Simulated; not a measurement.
# Single-point calculation, with input and output: CHBOS

CHBOS, computed with RKS PBE-D4/def2-TZVPP.

The geometry comes from this level: PBE0-D4/def2-TZVP.

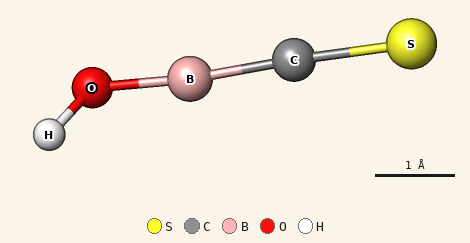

**Figure 1.** The structure (ball-and-stick view, seen at an oblique angle). Bond lengths as drawn: B–C 1.38 Å, B–O 1.32 Å, C–S 1.57 Å and H–O 0.96 Å.

### Input
```yaml
crystal:
  periodic: [false, false, false]
  atoms:
    - {symbol: S, position_ang: [-2.515719, -1.108754, 0.040633]}
    - {symbol: C, position_ang: [-1.073059, -0.497736, 0.128821]}
    - {symbol: B, position_ang: [0.193123, 0.052989, 0.109914]}
    - {symbol: O, position_ang: [1.401785, 0.551436, 0.274877]}
    - {symbol: H, position_ang: [1.839386, 0.861405, -0.525730]}
basis:
  gaussian: {orbitals: def2-TZVPP}
hamiltonian: {xc: pbe, dispersion: d4}
```

Hardware: 2 threads of Arm Neoverse V1, 23 GiB of memory available, shared host.

Run as:
```bash
dft run in.yaml --threads 2 --pin off --events-out ev --progress --plain --max-ram 4352MiB
```

### The program's output
```
Functional definition: PBE
  name "PBE"
  cite "Perdew, Burke & Ernzerhof, Phys. Rev. Lett. 77, 3865 (1996) doi:10.1103/PhysRevLett.77.3865"
  parent pbe
  parameter kappa = 0.804
  parameter beta = 0.06672455060314922
  exchange = pbe_x(kappa = kappa, mu = beta*pi^2/3)
  correlation = pbe_c(beta = beta)
843 factors; their error is unknown
mean field evaluation 1: about -14587.1283 eV, gradient 8.5e1 eV
mean field evaluation 2: about -14534.5565 eV, gradient 1.6e2 eV
mean field evaluation 4: about -14602.1295 eV, gradient 1.8e1 eV
mean field evaluation 8: about -14602.9950 eV, gradient 3.5e0 eV
mean field evaluation 16: about -14603.0156 eV, gradient 2.1e-1 eV
mean field -14603.01568612 eV, -536.6509281853 hartree, gradient 7.1e-6 eV, S^2 0.000000; 3 other end points of the search recorded, 0 dependent functions left out
reference -14603.01572061 eV, -536.6509294528 hartree; 18, 18 occupied and 131, 131 virtual orbitals, 843 factors
Total energy: -14603.10982671 eV, -536.6543877881 hartree
```

### Summary

```json
{"quantity": "outcome", "value": "converged"}
{"quantity": "total energy", "value": "−14603.1098 eV"}
{"quantity": "mean-field energy", "value": "−14603.0157 eV"}
{"quantity": "dispersion energy", "value": "−0.0941 eV"}
{"quantity": "SCF solution under orbital rotations", "value": "stable"}
{"quantity": "wall time", "value": "2.5 s (CPU time 4.7 s)"}
{"quantity": "peak memory", "value": "0.14 GiB"}
```
